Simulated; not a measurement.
# V_Zn in ZnO (P6_3mc), charge +1, part 2 of 2

Wanted: the geometry of V_Zn at charge +1 in ZnO (P6_3mc), and the states that it brings. We take a cell of 72 host atoms with 1 Zn taken out.

Plane-wave PAW DFT, r2SCAN; relaxation and single points of a defect supercell at fixed charge in a uniform background.

So far: Starting point; Relaxation, r2SCAN.

## (2) Relaxation, r2SCAN (continued)

Level of this step: plane-wave PAW DFT, r2SCAN; relaxation of all atoms of a defect supercell at fixed charge in a uniform background; PAW set soft_1.

Step by step:

```tsv
step	energy less that of the first step (eV)	largest force component (eV/Å)
1	0.0000	0.9942
2	-0.6650	0.6647
3	-1.1820	0.0998
4	-1.1835	0.1887
5	-1.1921	0.0345
6	-1.1929	0.0221
7	-1.1932	0.0018
```

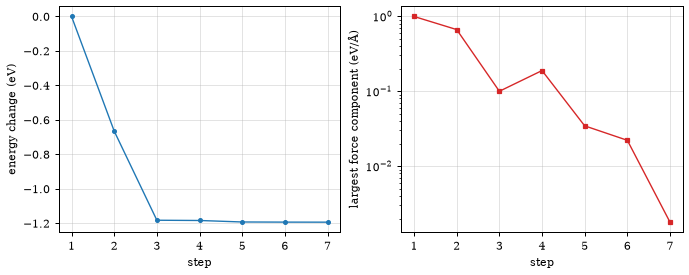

Energy and largest force along the relaxation.

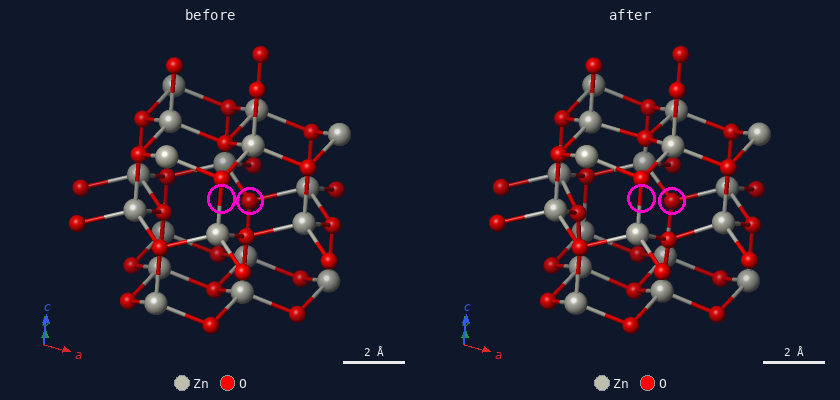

Before and after: the atoms that start within 5 Å of the centre. O42, which moves most, is ringed if it is among them. A ring with no atom in it marks the empty centre.

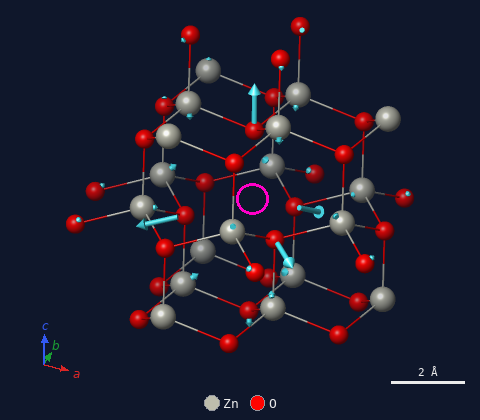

Displacements in the relaxation from the typed sites near the centre, exaggerated, the mean shift taken out; the longest in the cell stands for 0.20 Å. A ring marks the centre wherever it is empty.

The atoms that moved most (Å, from the sites as typed, ahead of the random displacement, the mean shift of all atoms taken out):

```tsv
atom	dx	dy	dz	length
O42	-0.012	0.185	-0.066	0.197
O11	-0.161	-0.080	-0.059	0.189
O35	0.158	-0.088	-0.055	0.189
O39	0.001	-0.008	0.177	0.177
Zn34	0.000	-0.001	-0.038	0.038
O36	0.008	-0.006	-0.036	0.037
Zn9	0.024	0.016	0.022	0.036
Zn40	-0.002	-0.030	0.014	0.033
```

The largest force component ends at 0.0018 eV/Å, within the tolerance of 0.02 eV/Å. The energy fell by 1.19 eV, counted from the randomly displaced start.

The atoms nearest to the centre after the run:

```tsv
atom	distance (Å)
O39	2.151
O11	2.159
O35	2.162
O42	2.168
Zn9	3.174
Zn44	3.177
Zn13	3.178
Zn33	3.179
Zn37	3.180
Zn40	3.181
Zn14	3.212
Zn6	3.213
Zn45	3.215
Zn61	3.215
Zn30	3.218
Zn69	3.222
```

## (3) Single point

Defect states can disperse in a cell of this size, so the energy is taken again at a 2×2×2 shifted mesh, on the relaxed structure. This run also reports how far each state near the gap is spread, and the spin density at the nuclei.

The sampling is now a 2×2×2 shifted mesh.

qp1_M1.point/input.yaml reads:

```yaml
crystal:
  checkpoint: "../qp1_M1.relax.run"
  host: checkpoint
total_charge: 1
basis:
  ecutwfc: 500
  xc_grid: 2
hamiltonian:
  xc: r2scan
  pseudopotentials: { kind: paw, paw: { folder: soft_1 } }
kpoints:
  mp_grid: { grid: [2, 2, 2], shift: [0.5, 0.5, 0.5] }
magnetization:
  spin_polarized: true
  initial_magnetization: 1
  spin_locking: { lock_magnetization: hard }
scf:
  occupations: { method: fermi_dirac, width: 0.01 }
  max_iter: 60
output:
  forces: true
  eigenvalues: true
  charged_corrections:
    epsilon: [5.3, 5.3, 5.34]
    static_epsilon: [10.07, 10.07, 10.93]
    defect_position: [0.444444, 0.555556, 0.500209]
  eigenstates: { localisation: true }
  populations: true
  efg: {}
  band_densities: [{ bands: [v1, v1] }, { bands: [c1, c1] }]
  write_density: true
  write_potential: true
  volumetric_format: npy
  elf: true
checkpoint:
  read: "../qp1_M1.relax.run"
  write: "../qp1_M1.point.run"
  compress: false
  write_wavefunctions: false
  write_every: 100000
```

Command:

```console
$ dft run input.yaml --threads 4 --pin off --max-ram 15073MiB --backend cpu --events-out ev --progress --plain --runs-dir out
```

Numbers of over 12 decimals in the logs are rounded to 6 here.

The log of the run:

```text
[...]
crystal.checkpoint: the structure is that of <dir>, a `relax` run, at its step 7: its result, under r2scan at a charge of 1 e; 71 atoms read, 0 with a starting moment; crystal.structure_sha256 for this input is
[...]
Crystal: 71 atoms, lattice volume = 850.248 Å³
Basis set: ecut = 500 eV, 21561 PW (Γ), exchange–correlation on 144×144×160 points (8 copies of the dense FFT grid, shifted against one another)
Bands: 389, of which v1, the nominal top of the filled ones, is band 318 counted from 1 (317 counted from 0)
Symmetry: 1 space group operations
[...]
k-points: 4 of 8 (time reversal used)
[...]
Stability of the state it starts from, as read at its close in the collinear treatment: not read, because the mixer in use, unlike msr1, does not test its closes by its own steps (another_mixer); its run was given moments
Starting moments: Σ|m| = 1 μB on 71 of 71 sites; this step starts from the density that it was given
[...]
SCF iter   1: F=—  HF=-136892.198585 eV  |F-HF|=—  |Δ(HF+E_count)|=         —  Δρ=3.74e-3 (↑2.90e-3 ↓3.74e-3)  dr2=2.81e-1  dr2_τ=3.49e-3  dr2_m=3.97e-2  M=1.000 μB ∫|m|=2.084 μB  β_m=1.20  ethr=4.56e-5  ⟨swp⟩=3.5  Hψ=20410  notcnv=0
[...]
spin=Collinear: Kerker preconditioning applied to the charge; magnetization (m = ρ↑ − ρ↓) channel mixes plain (no charge-response kernel on spin).
SCF iter   2: F=—  HF=-136892.195631 eV  |F-HF|=—  |Δ(HF+E_count)|=   2.95e-3  Δρ=2.59e-3 (↑2.59e-3 ↓2.58e-3)  dr2=3.19e-1  dr2_τ=1.12e-3  dr2_m=9.20e-3  M=1.000 μB ∫|m|=1.844 μB  β_m=1.20  ethr=4.43e-5  ⟨swp⟩=2.1  Hψ=5965  notcnv=0  κ⁻¹=1.0e0(r=1)
[...]
SCF iter  32: F=-136892.191873 eV  HF=-136892.191873 eV  |F-HF|=7.16e-9  |Δ(HF+E_count)|=   1.24e-8  Δρ=1.09e-6 (↑1.09e-6 ↓1.04e-6)  dr2=3.11e-8  dr2_τ=2.02e-10  dr2_m=9.92e-10  M=1.000 μB ∫|m|=2.010 μB  ethr=8.53e-12  ⟨swp⟩=7.0  Hψ=16805  notcnv=0
SCF 1 converged in 32 iterations: F = -136892.191873 eV  dr2 = 3.11e-8
[...]
this state was not tested for a lower state beside it, because the mixer in use, unlike msr1, does not test its closes by its own steps (another_mixer; see scf.mixing.algorithm and scf.lower_state_search)
SCF converged after 32 iterations
Magnetization: 1.0000 μB (318.0000 up, 317.0000 down)
Absolute magnetization: 2.0399 μB (∫|ρ↑−ρ↓|, with the PAW one-centre terms)
[...]
Per-site moments (μB) at R_I (Å): [(0.00219128, 0.811665), (0.00447947, 0.812115), (0.013392, 0.811246), [... 68 left out ...]
Free energy (F): -136892.191873 eV
[...]
Internal energy: -136892.184790 eV  (E = F + TS)
E sigma→0 (E₀):  -136892.188332 eV
Entropy (-TS):   -0.007082 eV (-0.100 meV/atom)
Fermi energy:    6.414324 (↑ 6.415943, ↓ 6.409094) eV
[...]
--- Forces (eV/Å), atoms counted from 1 ---
  atom   1  Zn     0.02447216     0.00532230    -0.00284414
  atom   2  Zn     0.00291141     0.05591109    -0.00001703
  [... 6 atoms left out ...]
  atom   9  Zn     0.02240137    -0.00957376     0.02988329
  [... 1 atom left out ...]
  atom  11  O      0.00531813    -0.07443316     0.03076362
  [... 1 atom left out ...]
  atom  13  Zn     0.08728475     0.05416140    -0.03293966
  [... 19 atoms left out ...]
  atom  33  Zn    -0.01516269     0.00350695     0.00261388
  [... 1 atom left out ...]
  atom  35  O      0.02873862    -0.02894925    -0.00864337
  [... 1 atom left out ...]
  atom  37  Zn    -0.10482558     0.04209697    -0.03806750
  [... 1 atom left out ...]
  atom  39  O      0.00285997     0.04671716     0.06890044
  atom  40  Zn     0.01205534    -0.01395133     0.08668448
  [... 1 atom left out ...]
  atom  42  O      0.09258835     0.03987321     0.01698310
  [... 1 atom left out ...]
  atom  44  Zn    -0.02233828    -0.11750724    -0.07492332
  [... 27 atoms left out ...]
  max |Σ_I F_I| component: 2.59e-2 eV/Å
--- PAW observables at the nuclei: V_zz in 10²¹ V/m², potentials from the cell's mean, atoms counted from 1 ---
  [... 16 lines on atoms farther from the defect left out ...]
  atom   9  Zn V_zz =    -2.266465   η = 0.0336   by run symmetry: allowed
            electrostatic potential = -3945.251638 V   contact ρ = 169866.453156 e/Å³   contact ρ_s (e/Å³): all electrons -0.404483, valence -0.373225
  [... 2 lines on atoms farther from the defect left out ...]
  atom  11  O  V_zz =    +1.671962   η = 0.4599   by run symmetry: allowed
[...]
atom  13  Zn V_zz =    +2.601267   η = 0.8174   by run symmetry: allowed
[...]
atom  33  Zn V_zz =    -2.592674   η = 0.0136   by run symmetry: allowed
[...]
atom  35  O  V_zz =    -1.417175   η = 0.5909   by run symmetry: allowed
[...]
atom  37  Zn V_zz =    +2.611758   η = 0.8815   by run symmetry: allowed
[...]
atom  39  O  V_zz =    -0.417366   η = 0.8221   by run symmetry: allowed
[...]
atom  40  Zn V_zz =    -2.116698   η = 0.0306   by run symmetry: allowed
[...]
atom  42  O  V_zz =    +1.776054   η = 0.3090   by run symmetry: allowed
[...]
atom  44  Zn V_zz =    +2.487534   η = 0.7899   by run symmetry: allowed
[...]
F Makov-Payne    = n/a  (the rows are of the electrons' constant alone; dft place-levels tells what screens the charge)
[...]
--- Band table (eV; the first three rows and the last of 8) ---
[...]
[... further k-points left out ...]
--- Löwdin populations: 71 sites ---
  site symbol       q [e]    m [muB]
     0     Zn     10.5088     0.0009
     1     Zn     10.5067     0.0020
  [... 6 atoms left out ...]
     8     Zn     10.4838     0.0109
  [... 1 atom left out ...]
    10      O      7.1465     0.2721
  [... 1 atom left out ...]
    12     Zn     10.4838     0.0105
  [... 19 atoms left out ...]
    32     Zn     10.4852     0.0087
  [... 1 atom left out ...]
    34      O      7.1645     0.2105
  [... 1 atom left out ...]
    36     Zn     10.4846     0.0097
  [... 1 atom left out ...]
    38      O      7.1483     0.2695
    39     Zn     10.4833    -0.0099
  [... 1 atom left out ...]
    41      O      7.1430    -0.2550
  [... 1 atom left out ...]
    43     Zn     10.4854     0.0096
  [... 27 atoms left out ...]
  spilling = 0.008937 (of n_electrons = 635.000000)
--- Band densities, each state counted as filled ---
  window                                       electrons  max residual (eV)  cut levels
  bands: [v1, v1]                    1.000000 + 1.000000             8.0e-5           0
  bands: [c1, c1]                    1.000000 + 1.000000             3.7e-4           0
```

Elapsed: 13 min, on 4 threads of Arm Neoverse V2, shared host; peak memory 8.1 GiB; 49 min of CPU time.

The column dr2 measures how far the density is from self-consistency, as an energy; F and HF (Harris–Foulkes) agree once it is small.

Under r2SCAN at a 2×2×2 shifted mesh the largest force component on this structure is 0.12 eV/Å, so it isn't at rest in these settings.

States next to the filling edge at the first k-point, on the run's own zero (eigenstates.tsv). The participation number counts the atoms that a state is spread over, of 71; bands count from 0.

```tsv
spin	band	energy (eV)	occupation	participation	largest share on	share
down	311	6.094	1.00	42.1	O39	0.06
down	312	6.144	1.00	54.7	O39	0.04
down	313	6.160	1.00	49.4	O11	0.06
down	314	6.189	1.00	49.6	O35	0.06
down	315	6.276	1.00	44.3	O35	0.08
down	316	6.315	1.00	38.6	O11	0.11
down	317	6.431	0.10	9.1	O39	0.31
down	318	6.547	0.00	10.6	O35	0.21
down	319	9.329	0.00	69.6	O54	0.02
down	320	10.159	0.00	58.7	O62	0.02
down	321	10.269	0.00	57.6	Zn34	0.03
up	312	6.102	1.00	49.7	O35	0.04
up	313	6.114	1.00	56.5	O3	0.03
up	314	6.124	1.00	45.5	O42	0.05
up	315	6.152	1.00	51.8	O42	0.05
up	316	6.245	1.00	47.9	O42	0.08
up	317	6.316	1.00	46.2	O42	0.08
up	318	6.432	0.17	8.7	O42	0.31
up	319	9.312	0.00	69.6	O54	0.02
up	320	10.142	0.00	58.7	O31	0.02
up	321	10.250	0.00	57.4	Zn34	0.03
up	322	10.488	0.00	66.6	Zn1	0.02
```

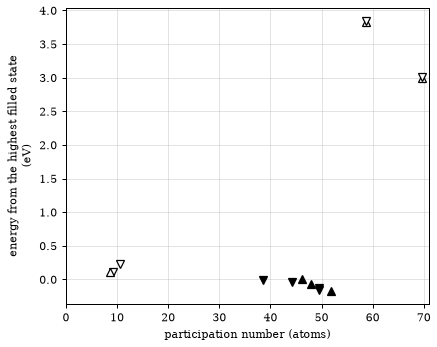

States next to the filling edge at the first k-point: energy against spread. Filled marks are occupied, open marks empty; triangles up and down are the spins.

Löwdin populations of the atoms near the centre, and their excess over far atoms of the same element, which can also hold differences between inequivalent host sites (the log counts sites from 0):

```tsv
atom	distance from the centre (Å)	electrons	excess
O39	2.15	7.148	-0.141
O11	2.16	7.147	-0.142
O35	2.16	7.164	-0.124
O42	2.17	7.143	-0.146
Zn9	3.17	10.484	-0.023
Zn44	3.18	10.485	-0.022
Zn13	3.18	10.484	-0.023
Zn33	3.18	10.485	-0.022
```

The largest moments in the atoms' spheres: O11 0.23, O39 0.23, O42 -0.21, O35 0.18, O58 0.08, O15 0.04 μB.

Isotropic hyperfine couplings from the contact spin densities (Fermi contact term with core polarisation, no dipolar part), the largest:

```tsv
atom	isotope	distance from the centre (Å)	contact spin density (e/Å³)	A (MHz)
O39	17O	2.15	0.291	-26.2
O11	17O	2.16	0.278	-25.0
O42	17O	2.17	-0.274	24.6
Zn14	67Zn	3.21	-0.552	-22.9
Zn61	67Zn	3.22	-0.490	-20.3
O35	17O	2.16	0.214	-19.2
Zn9	67Zn	3.17	-0.404	-16.8
Zn13	67Zn	3.18	-0.396	-16.5
Zn37	67Zn	3.18	-0.378	-15.7
Zn44	67Zn	3.18	-0.370	-15.4
```

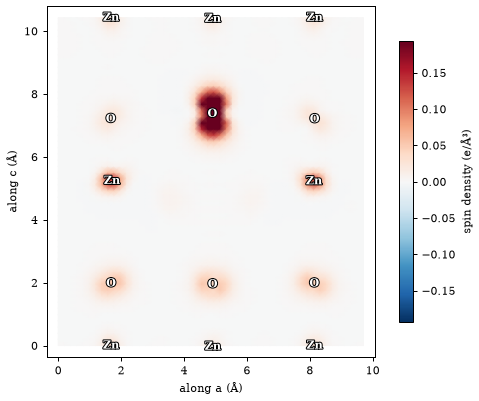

Spin density in the ac plane at fractional y = 0.556, through the centre, with atoms of Zn and O within 0.45 Å of it.

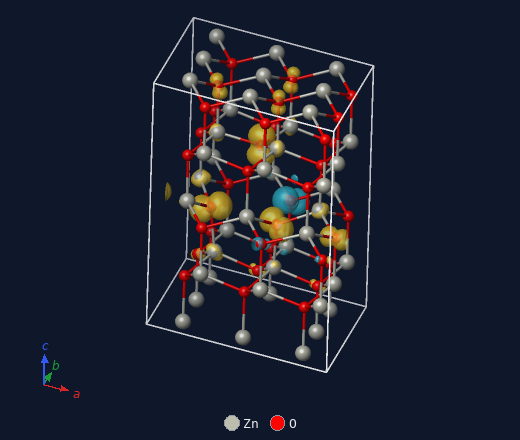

Surfaces of spin density = ±0.041 e/Å³, which hold about 50 % of the integral of its size. The two colours are the two signs.

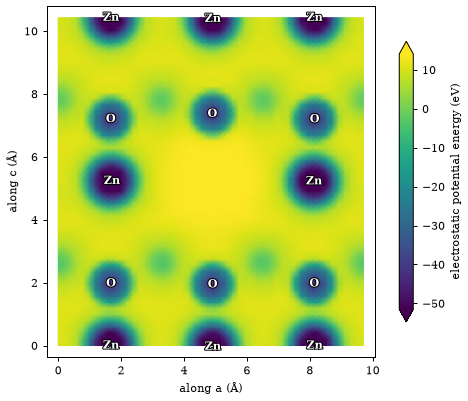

Electrostatic potential energy in the ac plane at fractional y = 0.556, through the centre, with atoms of Zn and O within 0.45 Å of it. With pseudopotentials it is smooth inside the atoms' cores, unlike the true potential.

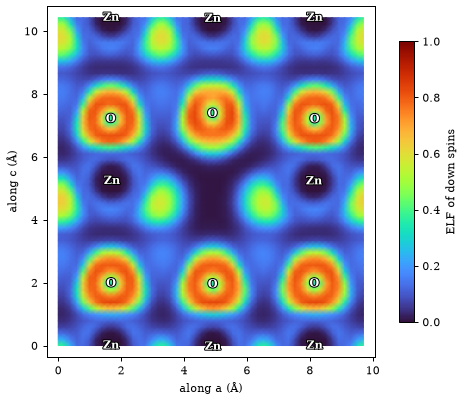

ELF of down spins in the ac plane at fractional y = 0.556, through the centre, with atoms of Zn and O within 0.45 Å of it. It is the smooth field of the valence electrons, not physical close to the nuclei.

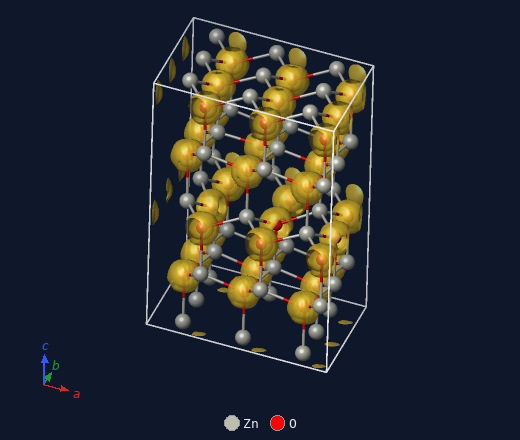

Surface of ELF of down spins = 0.79.

From the caveats of place-levels on the r2SCAN run of this state at a 2×2×2 shifted mesh, each cut to its opening words:

- charge +1 (1 μB): it parts from the run at its places by a charge that spreads by about 2.8 Å along one vector (1.8 Å or more is wide), by its potential at epsilon [5.3, 5.3, [...]
- charge +1 (1 μB): its moments are held at its close (magnetization.spin_locking), by a field of 0.003 eV a Bohr magneton, and its energy and levels are of the state that this [...]
- charge +1 (1 μB): flagged: stability check not made

## (4) Outcome

```
charge                                                                 : +1
total moment                                                           : 1.00 μB, locked in the input
energy over the lowest state of this charge, uncorrected               : 0.04 eV
energy gained in the first finished relaxation of this state as set up : 1.19 eV, from the randomly displaced start
largest displacement from the ideal sites                              : 0.20 Å
atoms nearest to the centre                                            : O 2.15, O 2.16, O 2.16, O 2.17, Zn 3.17, Zn 3.18, Zn 3.18, Zn 3.18, Zn 3.18, Zn 3.18, Zn 3.21, Zn 3.21, Zn 3.22, Zn 3.22 Å
states at the filling edge                                             : filled in part
largest moment in an atom's sphere                                     : 0.23 μB on O11; 2 others come within a tenth of that
```

In words: At charge +1 the cell relaxes by 1.19 eV from its start (a figure that depends in part on that start) in its first finished relaxation; after the last one (r2SCAN) atoms stand up to 0.20 Å from the ideal sites. place-levels (r2SCAN) holds charge +1 at 3 μB (lowest) and 1 μB (0.03 eV over the lowest), and puts (+1/0) at 0.00 eV (with band filling) above the valence top, with a gap of 1.23 eV. Another run of this charge, with another spin or start, lies 0.04 eV lower under r2SCAN at a 2×2×2 shifted mesh, a margin that sampling or further relaxation can turn. The energy fell by 1.193 eV from the randomly displaced start; against the sites as typed, O42 ends farthest off, by 0.20 Å, once the mean shift is taken out. Under r2SCAN at a 2×2×2 shifted mesh, some levels at the filling edge are filled in part, under a smearing of 0.01 eV. What this leaves open: r2SCAN makes the gap too small and tends to spread out bound carriers; force components of up to 0.12 eV/Å remain in a run at the final settings.

[Logs are printed without paths, hosts, clocks, repeated set-up lines and the standing remarks that a program may print on its own settings, such as how far it seeks lower states.]

[Hosts, paths, dates, database ids (printed as entryN), source tags and the programs' standing remarks are cut or masked in the printed files.]

[A defect's name tells the site on which it was built; relaxed atoms can leave that site.]

[For some hosts the program warned that the k-mesh of the response run may be too coarse for force constants and the static dielectric constant; such warnings are not shown here.]
